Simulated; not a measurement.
# Geometry relaxation, with input and output: W3HN4 (part 1 of 2)

W3HN4 (defect cell, 8 atoms in the cell), computed with DFT PBE, scalar-relativistic, plane waves, PAW, PAW set soft_1, no spin polarisation.

The structure derives from an entry of the Crystallography Open Database. Figures and captions count atoms from 1; the log counts them from 0 in places.

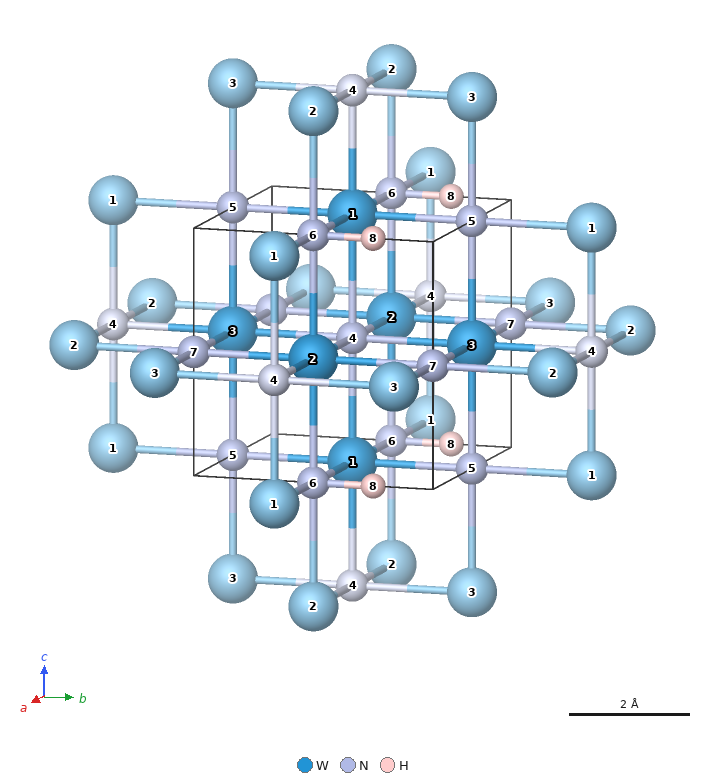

The input geometry (ball-and-stick view of the cell of the calculation, seen slightly off an axis; neighbours outside the cell are drawn fainter; atoms are numbered from 1 in the order of the input). Near neighbours in the crystal (not all of them lie inside the picture): W has 6 N at 2.11 Å; N has 6 W at 2.11 Å; N has 4 W at 2.11 Å; N has 1 H at 1.05 Å and 4 W at 2.11 Å; H has 1 N at 1.05 Å.

### Input
```yaml
crystal:
  lattice:
    - [4.2161894795, 0.0, 0.0]
    - [0.0, 4.2161894795, 0.0]
    - [0.0, 0.0, 4.2161894795]
  atoms:
    - { symbol: W, position: [0.5000009334, 0.5, 9.334e-07] }
    - { symbol: W, position: [9.334e-07, 0.5, 0.5000009334] }
    - { symbol: W, position: [0.5000009334, 0.0, 0.5000009334] }
    - { symbol: "N", position: [0.5000009334, 0.5, 0.5000009334] }
    - { symbol: "N", position: [0.5000009334, 0.0, 9.334e-07] }
    - { symbol: "N", position: [9.334e-07, 0.5, 9.334e-07] }
    - { symbol: "N", position: [9.334e-07, 0.0, 0.5000009334] }
    - { symbol: H, position: [9.334e-07, 0.7500074675, 1.0000009334] }
basis:
  ecutwfc: 420
kpoints:
  mp_grid: { grid: [8, 8, 8] }
hamiltonian:
  xc: pbe
  pseudopotentials: { kind: paw, paw: { folder: soft_1 } }
scf:
  occupations: { method: gaussian, width: 0.15 }
output:
  forces: true
  stress: true
  eigenvalues: true
  write_density: true
  write_potential: true
  elf: true
  volumetric_format: npy
relax:
  adjacent_minimum: "off"
  f_tol: 0.03
  max_steps: 40
```

Machine: 4 threads of Arm Neoverse V1, 24 GiB of memory available, shared host.

Run as:
```bash
dft run input.yaml --threads 4 --pin off --max-ram 8192MiB --backend cpu --events-out ev --progress --plain --runs-dir out
```

### Output
```
Warning: output.stress: scf.convergence.dr2_threshold = 1e-7 eV (the SCF's general default) is looser than the 8e-10 eV advised for a printed stress (1e-10 eV for each atom of the cell: 8). What an SCF threshold leaves in a stress goes as its square root, and in the free energy as the threshold itself, and one threshold admits the most on a small cell: of the crystals measured, under no hybrid functional and no lock of the moments, on runs that ended without the residual-converged pass, on stresses that held no estimate of that error, the worst erred by over 100 MPa in a component at 1e-7 eV an atom and by under 5 at 1e-10. Every solve of this run answers to scf.convergence.dr2_threshold, and the tensor of one is reported: a single SCF on the reported geometry and on this run's grids (its basis.xc_grid and basis.ecutrho_ratio typed), with scf.convergence.dr2_threshold at 8e-10 eV or tighter, prints it and tightens no other solve. Else set scf.convergence.dr2_threshold to 8e-10 eV or tighter. The threshold is an SCF's pass mark: one that does not reach it within its budget of iterations ends unconverged, or closes short of it on a stop that the run arms, and scf.convergence.dr2_threshold's page says what that costs each kind of run
Engine: dft, aarch64-unknown-linux-gnu
Pseudopotentials: kind: paw
Pseudopotential: W, paw, valence charge 14, recommended cutoff 420 eV (normal), [file]
Pseudopotential: N, paw, valence charge 5, recommended cutoff 420 eV (normal), [file]
Pseudopotential: H, paw, valence charge 1, recommended cutoff 420 eV (normal), [file]
Functional definition: PBE
  parameter kappa = 0.804
  parameter beta = 0.06672455060314922
  exchange = pbe_x(kappa = kappa, mu = beta*pi^2/3)
  correlation = pbe_c(beta = beta)
Crystal: 8 atoms, lattice volume = 74.948 Å³
Basis set: ecut = 420 eV, 1419 PW (Γ), exchange–correlation on 60×60×60 points (8 copies of the dense FFT grid, shifted against one another)
Bands: 40, of which v1, the nominal top of the filled ones, is band 32 counted from 1 (31 counted from 0)
Symmetry: 8 space group operations
Space group: P4mm (ITA 99), of the structure as read, at distance tolerance 4.2e-5 Å
k-points: 75 of 512 (time reversal used)
Non-local potential: W, projectors of the file, l = 0: 3, l = 1: 2, l = 2: 2, l = 3: 1
Non-local potential: N, projectors of the file, l = 0: 2, l = 1: 2, l = 2: 1
Non-local potential: H, projectors of the file, l = 0: 2, l = 1: 1
PAW form: soft (Blöchl's): semilocal exchange-correlation on the pseudo side does not see the compensation charge
PAW one-centre angular grid: W, 590 points (default); XC on 64 Gauss nodes
PAW one-centre angular grid: N, 110 points (default); XC on 64 Gauss nodes
PAW one-centre angular grid: H, 110 points (default); XC on 64 Gauss nodes
Initial density: superposition of atomic densities (chi_scale 0.1, normalization cell, long waves kept (reshape's long-wave potential 0.00 eV rms))
Initial wavefunctions: pseudopotential atomic-orbital guess
Functional: x = pbe(κ = 0.804, μ = 0.2195149727645171), c = pbe(β = 0.06672455060314922)
SCF iter   1: F=—  HF=-32712.005375 eV  |F-HF|=—  |Δ(HF+E_count)|=         —  Δρ=1.24e-1  dr2=1.31e1  ethr=3.10e-3  ⟨swp⟩=5.7  Hψ=12116  notcnv=0
preconditioner: auto → Kerker (q_TF=auto, 2.650 Å⁻¹)  [metal: Δε(μ)=0.025 eV  Ē_g=10.802 eV  σ=0.150 eV  W_gap=0.09  n_scr=26 (ndim 8)  ℏωp=26.8 eV  f_vac=0.000  D(μ)=4.82/eV (n_scr^D=56)]
SCF iter   2: F=—  HF=-32709.446691 eV  |F-HF|=—  |Δ(HF+E_count)|=    2.56e0  Δρ=5.69e-2  dr2=2.70e0  ethr=3.10e-3  ⟨swp⟩=2.6  Hψ=5640  notcnv=0  defer=139
SCF iter   3: F=—  HF=-32708.836899 eV  |F-HF|=—  |Δ(HF+E_count)|=   6.10e-1  Δρ=1.40e-2  dr2=9.96e-2  ethr=3.10e-3  ⟨swp⟩=2.0  Hψ=4856  notcnv=0  defer=141
SCF iter   4: F=—  HF=-32708.830620 eV  |F-HF|=—  |Δ(HF+E_count)|=   6.28e-3  Δρ=2.91e-3  dr2=1.21e-2  ethr=1.58e-4  ⟨swp⟩=1.6  Hψ=3843  notcnv=0  defer=142
SCF iter   5: F=—  HF=-32708.833482 eV  |F-HF|=—  |Δ(HF+E_count)|=   2.86e-3  Δρ=1.20e-3  dr2=2.31e-3  ethr=1.92e-5  ⟨swp⟩=2.0  Hψ=4111  notcnv=0  defer=142
SCF iter   6: F=—  HF=-32708.833861 eV  |F-HF|=—  |Δ(HF+E_count)|=   3.79e-4  Δρ=3.30e-4  dr2=1.22e-4  ethr=3.67e-6  ⟨swp⟩=2.0  Hψ=4241  notcnv=0  defer=142
SCF iter   7: F=-32708.833886 eV  HF=-32708.833888 eV  |F-HF|=1.92e-6  |Δ(HF+E_count)|=   2.71e-5  Δρ=7.89e-5  dr2=5.11e-6  ethr=3.57e-8  ⟨swp⟩=15.6  Hψ=26420  notcnv=0
SCF 1 converged in 7 iterations: F = -32708.833886 eV  dr2 = 5.11e-6
  greatest PAW one-centre occupation: 0.999 electrons in one spin orbital (limit 2), on the W atom at site 2 (counted from 0), in its partial waves of l = 0
relax step   1: F+E_penalty+E_count = -32708.83388602 eV  Δ(F+E_penalty+E_count) = +0.000e0 eV  max|allowed force component| = 1.858e0 eV/Å  Δτ_max = 0.0000 Å  (7 SCF iters, dr2 threshold 2.25e-5 eV, accepted)
Initial density: handed on by an earlier stage of this run
Initial wavefunctions: those handed on with the density
iter 1 solved again at ethr=3.68e-4 eV; its pass at ethr=3.10e-3 eV (dr2=2.32e-1 eV) is discarded
SCF iter   1: F=—  HF=-32709.279503 eV  |F-HF|=—  |Δ(HF+E_count)|=         —  Δρ=2.32e-2  dr2=2.34e-1  ethr=3.68e-4  ⟨swp⟩=1.0  Hψ=12128  notcnv=0  defer=55
preconditioner: auto → Kerker (q_TF=auto, 2.650 Å⁻¹)  [metal: Δε(μ)=0.007 eV  Ē_g=9.941 eV  σ=0.150 eV  W_gap=0.03  n_scr=26 (ndim 8)  ℏωp=26.8 eV  f_vac=0.007  D(μ)=5.27/eV (n_scr^D=56)]
SCF iter   2: F=—  HF=-32709.250887 eV  |F-HF|=—  |Δ(HF+E_count)|=   2.86e-2  Δρ=1.25e-2  dr2=8.28e-2  ethr=3.68e-4  ⟨swp⟩=2.0  Hψ=3197  notcnv=0  defer=55
SCF iter   3: F=—  HF=-32709.231670 eV  |F-HF|=—  |Δ(HF+E_count)|=   1.92e-2  Δρ=1.53e-3  dr2=2.33e-3  ethr=1.31e-4  ⟨swp⟩=2.0  Hψ=4031  notcnv=0  defer=55
SCF iter   4: F=—  HF=-32709.231121 eV  |F-HF|=—  |Δ(HF+E_count)|=   5.48e-4  Δρ=5.77e-4  dr2=2.45e-4  ethr=3.70e-6  ⟨swp⟩=2.0  Hψ=4124  notcnv=0  defer=55
SCF iter   5: F=—  HF=-32709.231120 eV  |F-HF|=—  |Δ(HF+E_count)|=   9.25e-7  Δρ=1.15e-4  dr2=1.13e-5  ethr=3.90e-7  ⟨swp⟩=2.0  Hψ=4234  notcnv=0  defer=57
SCF iter   6: F=-32709.231126 eV  HF=-32709.231126 eV  |F-HF|=1.73e-7  |Δ(HF+E_count)|=   5.36e-6  Δρ=2.59e-5  dr2=4.50e-7  ethr=1.79e-8  ⟨swp⟩=15.5  Hψ=24020  notcnv=0
SCF 2 converged in 6 iterations: F = -32709.231126 eV  dr2 = 4.50e-7
relax step   2: F+E_penalty+E_count = -32709.23112588 eV  Δ(F+E_penalty+E_count) = -3.972e-1 eV  max|allowed force component| = 1.802e0 eV/Å  Δτ_max = 0.1786 Å  (6 SCF iters, dr2 threshold 1.00e-4 eV, accepted)
iter 1 solved again at ethr=4.85e-4 eV; its pass at ethr=3.10e-3 eV (dr2=3.06e-1 eV) is discarded
SCF iter   1: F=—  HF=-32709.453576 eV  |F-HF|=—  |Δ(HF+E_count)|=         —  Δρ=2.51e-2  dr2=3.07e-1  ethr=4.85e-4  ⟨swp⟩=1.0  Hψ=12725  notcnv=0  defer=54
preconditioner: auto → Kerker (q_TF=auto, 2.650 Å⁻¹)  [metal: Δε(μ)=0.006 eV  Ē_g=9.872 eV  σ=0.150 eV  W_gap=0.02  n_scr=26 (ndim 8)  ℏωp=26.8 eV  f_vac=0.004  D(μ)=4.97/eV (n_scr^D=56)]
SCF iter   2: F=—  HF=-32709.412844 eV  |F-HF|=—  |Δ(HF+E_count)|=   4.07e-2  Δρ=1.30e-2  dr2=9.13e-2  ethr=4.85e-4  ⟨swp⟩=2.0  Hψ=3437  notcnv=0  defer=54
SCF iter   3: F=—  HF=-32709.394529 eV  |F-HF|=—  |Δ(HF+E_count)|=   1.83e-2  Δρ=1.71e-3  dr2=3.19e-3  ethr=1.45e-4  ⟨swp⟩=2.0  Hψ=4130  notcnv=0  defer=59
SCF iter   4: F=—  HF=-32709.393732 eV  |F-HF|=—  |Δ(HF+E_count)|=   7.96e-4  Δρ=4.67e-4  dr2=1.87e-4  ethr=5.06e-6  ⟨swp⟩=2.0  Hψ=4125  notcnv=0  defer=70
SCF iter   5: F=—  HF=-32709.393736 eV  |F-HF|=—  |Δ(HF+E_count)|=   3.70e-6  Δρ=1.10e-4  dr2=1.12e-5  ethr=2.96e-7  ⟨swp⟩=2.0  Hψ=4118  notcnv=0  defer=79
SCF iter   6: F=-32709.393743 eV  HF=-32709.393742 eV  |F-HF|=4.84e-7  |Δ(HF+E_count)|=   6.01e-6  Δρ=2.97e-5  dr2=7.60e-7  ethr=1.79e-8  ⟨swp⟩=15.7  Hψ=23497  notcnv=0
SCF 3 converged in 6 iterations: F = -32709.393743 eV  dr2 = 7.60e-7
relax step   3: F+E_penalty+E_count = -32709.39374264 eV  Δ(F+E_penalty+E_count) = -1.626e-1 eV  max|allowed force component| = 1.583e0 eV/Å  Δτ_max = 0.1990 Å  (6 SCF iters, dr2 threshold 1.00e-4 eV, accepted)
SCF iter   1: F=—  HF=-32709.664031 eV  |F-HF|=—  |Δ(HF+E_count)|=         —  Δρ=1.11e-2  dr2=6.83e-2  ethr=9.22e-4  ⟨swp⟩=3.8  Hψ=6895  notcnv=0  defer=151
preconditioner: auto → Kerker (q_TF=auto, 2.650 Å⁻¹)  [metal: Δε(μ)=0.006 eV  Ē_g=9.898 eV  σ=0.150 eV  W_gap=0.02  n_scr=26 (ndim 8)  ℏωp=26.8 eV  f_vac=0.003  D(μ)=4.29/eV (n_scr^D=32)]
SCF iter   2: F=—  HF=-32709.657450 eV  |F-HF|=—  |Δ(HF+E_count)|=   6.58e-3  Δρ=6.37e-3  dr2=2.66e-2  ethr=1.08e-4  ⟨swp⟩=1.0  Hψ=3603  notcnv=0  defer=148
SCF iter   3: F=—  HF=-32709.653404 eV  |F-HF|=—  |Δ(HF+E_count)|=   4.05e-3  Δρ=8.27e-4  dr2=5.88e-4  ethr=4.23e-5  ⟨swp⟩=2.1  Hψ=3979  notcnv=0  defer=148
SCF iter   4: F=—  HF=-32709.653276 eV  |F-HF|=—  |Δ(HF+E_count)|=   1.28e-4  Δρ=1.92e-4  dr2=5.32e-5  ethr=9.34e-7  ⟨swp⟩=2.0  Hψ=4098  notcnv=0  defer=148
iter 5 did not close the SCF: its close was put off for the readings that it lacked (scf_convergence_deferred on its scf_iter line)
SCF iter   5: F=-32709.653268 eV  HF=-32709.653269 eV  |F-HF|=3.90e-7  |Δ(HF+E_count)|=   7.70e-6  Δρ=7.60e-5  dr2=7.04e-6  ethr=8.44e-8  ⟨swp⟩=2.0  Hψ=4159  notcnv=0  defer=148
SCF iter   6: F=-32709.653270 eV  HF=-32709.653269 eV  |F-HF|=1.94e-7  |Δ(HF+E_count)|=   7.10e-7  Δρ=2.54e-5  dr2=8.34e-7  ethr=1.12e-8  ⟨swp⟩=13.8  Hψ=23503  notcnv=0
SCF 4 converged in 6 iterations: F = -32709.653270 eV  dr2 = 8.34e-7
relax step   4: F+E_penalty+E_count = -32709.65326955 eV  Δ(F+E_penalty+E_count) = -2.595e-1 eV  max|allowed force component| = 1.240e0 eV/Å  Δτ_max = 0.0822 Å  (6 SCF iters, dr2 threshold 1.00e-4 eV, accepted)
iter 1 solved again at ethr=3.40e-4 eV; its pass at ethr=3.10e-3 eV (dr2=2.14e-1 eV) is discarded
SCF iter   1: F=—  HF=-32709.802880 eV  |F-HF|=—  |Δ(HF+E_count)|=         —  Δρ=1.93e-2  dr2=2.15e-1  ethr=3.40e-4  ⟨swp⟩=1.0  Hψ=11536  notcnv=0  defer=151
preconditioner: auto → Kerker (q_TF=auto, 2.650 Å⁻¹)  [metal: Δε(μ)=0.017 eV  Ē_g=9.863 eV  σ=0.150 eV  W_gap=0.07  n_scr=26 (ndim 8)  ℏωp=26.8 eV  f_vac=0.003  D(μ)=2.85/eV (n_scr^D=26)]
SCF iter   2: F=—  HF=-32709.780638 eV  |F-HF|=—  |Δ(HF+E_count)|=   2.22e-2  Δρ=1.08e-2  dr2=7.69e-2  ethr=3.40e-4  ⟨swp⟩=1.0  Hψ=2816  notcnv=0  defer=151
SCF iter   3: F=—  HF=-32709.766900 eV  |F-HF|=—  |Δ(HF+E_count)|=   1.37e-2  Δρ=1.40e-3  dr2=2.47e-3  ethr=1.22e-4  ⟨swp⟩=2.3  Hψ=4047  notcnv=0  defer=152
SCF iter   4: F=—  HF=-32709.766365 eV  |F-HF|=—  |Δ(HF+E_count)|=   5.35e-4  Δρ=4.59e-4  dr2=2.62e-4  ethr=3.92e-6  ⟨swp⟩=2.0  Hψ=3933  notcnv=0  defer=155
SCF iter   5: F=—  HF=-32709.766322 eV  |F-HF|=—  |Δ(HF+E_count)|=   4.32e-5  Δρ=1.43e-4  dr2=2.77e-5  ethr=4.16e-7  ⟨swp⟩=2.0  Hψ=4017  notcnv=0  defer=157
SCF iter   6: F=-32709.766326 eV  HF=-32709.766325 eV  |F-HF|=6.76e-7  |Δ(HF+E_count)|=   3.31e-6  Δρ=4.44e-5  dr2=2.39e-6  ethr=4.40e-8  ⟨swp⟩=16.0  Hψ=24254  notcnv=0
SCF 5 converged in 6 iterations: F = -32709.766326 eV  dr2 = 2.39e-6
relax step   5: F+E_penalty+E_count = -32709.76632570 eV  Δ(F+E_penalty+E_count) = -1.131e-1 eV  max|allowed force component| = 2.055e0 eV/Å  Δτ_max = 0.1389 Å  (6 SCF iters, dr2 threshold 1.00e-4 eV, accepted)
SCF iter   1: F=—  HF=-32709.925568 eV  |F-HF|=—  |Δ(HF+E_count)|=         —  Δρ=1.61e-2  dr2=1.26e-1  ethr=2.15e-3  ⟨swp⟩=4.0  Hψ=6921  notcnv=0  defer=188
preconditioner: auto → Kerker (q_TF=auto, 2.650 Å⁻¹)  [metal: Δε(μ)=0.011 eV  Ē_g=9.950 eV  σ=0.150 eV  W_gap=0.04  n_scr=26 (ndim 8)  ℏωp=26.8 eV  f_vac=0.006  D(μ)=2.96/eV (n_scr^D=26)]
SCF iter   2: F=—  HF=-32709.904982 eV  |F-HF|=—  |Δ(HF+E_count)|=   2.06e-2  Δρ=7.81e-3  dr2=3.16e-2  ethr=2.00e-4  ⟨swp⟩=1.7  Hψ=3856  notcnv=0  defer=181
SCF iter   3: F=—  HF=-32709.899735 eV  |F-HF|=—  |Δ(HF+E_count)|=   5.25e-3  Δρ=1.30e-3  dr2=1.61e-3  ethr=5.01e-5  ⟨swp⟩=2.0  Hψ=4104  notcnv=0  defer=181
SCF iter   4: F=—  HF=-32709.899353 eV  |F-HF|=—  |Δ(HF+E_count)|=   3.82e-4  Δρ=3.23e-4  dr2=8.89e-5  ethr=2.56e-6  ⟨swp⟩=2.0  Hψ=4034  notcnv=0  defer=181
iter 5 did not close the SCF: its close was put off for the readings that it lacked (scf_convergence_deferred on its scf_iter line)
SCF iter   5: F=-32709.899352 eV  HF=-32709.899352 eV  |F-HF|=5.80e-7  |Δ(HF+E_count)|=   5.42e-7  Δρ=8.38e-5  dr2=9.81e-6  ethr=1.41e-7  ⟨swp⟩=2.1  Hψ=4436  notcnv=0  defer=181
SCF iter   6: F=-32709.899354 eV  HF=-32709.899354 eV  |F-HF|=3.59e-7  |Δ(HF+E_count)|=   1.61e-6  Δρ=3.03e-5  dr2=1.01e-6  ethr=1.56e-8  ⟨swp⟩=14.0  Hψ=24103  notcnv=0
SCF 6 converged in 6 iterations: F = -32709.899354 eV  dr2 = 1.01e-6
relax step   6: F+E_penalty+E_count = -32709.89935444 eV  Δ(F+E_penalty+E_count) = -1.330e-1 eV  max|allowed force component| = 4.172e-1 eV/Å  Δτ_max = 0.1140 Å  (6 SCF iters, dr2 threshold 1.00e-4 eV, accepted)
SCF iter   1: F=—  HF=-32709.912307 eV  |F-HF|=—  |Δ(HF+E_count)|=         —  Δρ=5.15e-3  dr2=1.65e-2  ethr=2.10e-4  ⟨swp⟩=2.8  Hψ=6370  notcnv=0  defer=184
preconditioner: auto → Kerker (q_TF=auto, 2.650 Å⁻¹)  [metal: Δε(μ)=0.004 eV  Ē_g=9.910 eV  σ=0.150 eV  W_gap=0.01  n_scr=26 (ndim 8)  ℏωp=26.8 eV  f_vac=0.005  D(μ)=2.83/eV (n_scr^D=26)]
SCF iter   2: F=—  HF=-32709.909648 eV  |F-HF|=—  |Δ(HF+E_count)|=   2.66e-3  Δρ=2.83e-3  dr2=5.63e-3  ethr=2.62e-5  ⟨swp⟩=1.0  Hψ=3601  notcnv=0  defer=183
SCF iter   3: F=—  HF=-32709.908484 eV  |F-HF|=—  |Δ(HF+E_count)|=   1.16e-3  Δρ=3.92e-4  dr2=1.63e-4  ethr=8.94e-6  ⟨swp⟩=2.0  Hψ=4080  notcnv=0  defer=183
SCF iter   4: F=—  HF=-32709.908452 eV  |F-HF|=—  |Δ(HF+E_count)|=   3.18e-5  Δρ=1.25e-4  dr2=1.82e-5  ethr=2.59e-7  ⟨swp⟩=2.0  Hψ=4268  notcnv=0  defer=183
iter 5 did not close the SCF: its close was put off for the readings that it lacked (scf_convergence_deferred on its scf_iter line)
SCF iter   5: F=-32709.908450 eV  HF=-32709.908451 eV  |F-HF|=3.56e-7  |Δ(HF+E_count)|=   1.84e-6  Δρ=3.46e-5  dr2=1.81e-6  ethr=2.88e-8  ⟨swp⟩=2.6  Hψ=4521  notcnv=0  defer=183
SCF iter   6: F=-32709.908451 eV  HF=-32709.908451 eV  |F-HF|=5.20e-9  |Δ(HF+E_count)|=   1.34e-7  Δρ=1.06e-5  dr2=1.44e-7  ethr=2.88e-9  ⟨swp⟩=12.8  Hψ=22519  notcnv=0
SCF 7 converged in 6 iterations: F = -32709.908451 eV  dr2 = 1.44e-7
relax step   7: F+E_penalty+E_count = -32709.90845066 eV  Δ(F+E_penalty+E_count) = -9.096e-3 eV  max|allowed force component| = 3.224e-1 eV/Å  Δτ_max = 0.0408 Å  (6 SCF iters, dr2 threshold 1.09e-5 eV, accepted)
SCF iter   1: F=—  HF=-32709.911558 eV  |F-HF|=—  |Δ(HF+E_count)|=         —  Δρ=1.61e-3  dr2=1.71e-3  ethr=2.61e-5  ⟨swp⟩=2.0  Hψ=5893  notcnv=0  defer=90
preconditioner: auto → Kerker (q_TF=auto, 2.650 Å⁻¹)  [metal: Δε(μ)=0.016 eV  Ē_g=9.918 eV  σ=0.150 eV  W_gap=0.06  n_scr=26 (ndim 8)  ℏωp=26.8 eV  f_vac=0.005  D(μ)=2.83/eV (n_scr^D=26)]
SCF iter   2: F=—  HF=-32709.911594 eV  |F-HF|=—  |Δ(HF+E_count)|=   3.64e-5  Δρ=9.42e-4  dr2=6.46e-4  ethr=2.71e-6  ⟨swp⟩=1.0  Hψ=3600  notcnv=0  defer=92
SCF iter   3: F=—  HF=-32709.911423 eV  |F-HF|=—  |Δ(HF+E_count)|=   1.70e-4  Δρ=1.15e-4  dr2=1.13e-5  ethr=1.03e-6  ⟨swp⟩=2.0  Hψ=4101  notcnv=0  defer=92
iter 4 did not close the SCF: its close was put off for the readings that it lacked (scf_convergence_deferred on its scf_iter line)
SCF iter   4: F=-32709.911422 eV  HF=-32709.911422 eV  |F-HF|=7.46e-7  |Δ(HF+E_count)|=   1.11e-6  Δρ=3.48e-5  dr2=1.61e-6  ethr=1.79e-8  ⟨swp⟩=2.1  Hψ=4371  notcnv=0  defer=92
iter 5 did not close the SCF: its close was put off for the readings that it lacked (scf_convergence_deferred on its scf_iter line)
SCF iter   5: F=-32709.911422 eV  HF=-32709.911422 eV  |F-HF|=6.96e-8  |Δ(HF+E_count)|=   2.29e-7  Δρ=1.13e-5  dr2=2.24e-7  ethr=2.55e-9  ⟨swp⟩=2.5  Hψ=4505  notcnv=0  defer=92
SCF iter   6: F=-32709.911422 eV  HF=-32709.911422 eV  |F-HF|=8.37e-10  |Δ(HF+E_count)|=   2.95e-9  Δρ=3.86e-6  dr2=2.00e-8  ethr=3.55e-10  ⟨swp⟩=11.9  Hψ=20700  notcnv=0
SCF 8 converged in 6 iterations: F = -32709.911422 eV  dr2 = 2.00e-8
relax step   8: F+E_penalty+E_count = -32709.91142212 eV  Δ(F+E_penalty+E_count) = -2.971e-3 eV  max|allowed force component| = 1.867e-2 eV/Å  Δτ_max = 0.0162 Å  (6 SCF iters, dr2 threshold 6.50e-6 eV, accepted)
iter 1 solved again at ethr=8.79e-11 eV; its pass at ethr=3.10e-3 eV (dr2=5.54e-8 eV) is discarded
SCF iter   1: F=—  HF=-32709.911115 eV  |F-HF|=—  |Δ(HF+E_count)|=         —  Δρ=1.15e-5  dr2=5.26e-8  ethr=8.79e-11  ⟨swp⟩=2.7  Hψ=9590  notcnv=0
preconditioner: auto → Kerker (q_TF=auto, 2.650 Å⁻¹)  [metal: Δε(μ)=0.016 eV  Ē_g=9.917 eV  σ=0.150 eV  W_gap=0.06  n_scr=26 (ndim 8)  ℏωp=26.8 eV  f_vac=0.005  D(μ)=2.83/eV (n_scr^D=26)]
SCF iter   2: F=—  HF=-32709.911422 eV  |F-HF|=—  |Δ(HF+E_count)|=   3.07e-4  Δρ=5.88e-6  dr2=2.72e-8  ethr=8.35e-11  ⟨swp⟩=6.3  Hψ=19965  notcnv=0
iter 3 did not close the SCF: its close was put off for the readings that it lacked (scf_convergence_deferred on its scf_iter line)
SCF iter   3: F=-32709.911422 eV  HF=-32709.911422 eV  |F-HF|=3.22e-9  |Δ(HF+E_count)|=   1.48e-9  Δρ=4.15e-6  dr2=1.58e-8  ethr=4.31e-11  ⟨swp⟩=1.0  Hψ=2815  notcnv=0
iter 4 did not close the SCF: its close was put off for the readings that it lacked (scf_convergence_deferred on its scf_iter line)
SCF iter   4: F=-32709.911422 eV  HF=-32709.911422 eV  |F-HF|=6.58e-10  |Δ(HF+E_count)|=   2.78e-9  Δρ=2.71e-6  dr2=2.87e-9  ethr=2.50e-11  ⟨swp⟩=2.0  Hψ=4243  notcnv=0
iter 5 did not close the SCF: its close was put off for the readings that it lacked (scf_convergence_deferred on its scf_iter line)
SCF iter   5: F=-32709.911422 eV  HF=-32709.911422 eV  |F-HF|=5.13e-10  |Δ(HF+E_count)|=  3.46e-10  Δρ=2.00e-6  dr2=1.60e-9  ethr=4.56e-12  ⟨swp⟩=1.0  Hψ=2816  notcnv=0
SCF iter   6: F=-32709.911422 eV  HF=-32709.911422 eV  |F-HF|=1.27e-10  |Δ(HF+E_count)|=  2.07e-10  Δρ=9.90e-7  dr2=4.09e-10  ethr=2.55e-12  ⟨swp⟩=5.4  Hψ=13968  notcnv=0
SCF 9 converged in 6 iterations: F = -32709.911422 eV  dr2 = 4.09e-10
relax step   9: F+E_penalty+E_count = -32709.91142212 eV  Δ(F+E_penalty+E_count) = -5.773e-9 eV  max|allowed force component| = 1.861e-2 eV/Å  Δτ_max = 0.0000 Å  (6 SCF iters, accepted)
```

Run time: the PBE relaxation behind this (8 atoms in its input) took 65 s (wall time) on 4 threads of Arm Neoverse V1. The machine was shared with other jobs. The program was a development build.
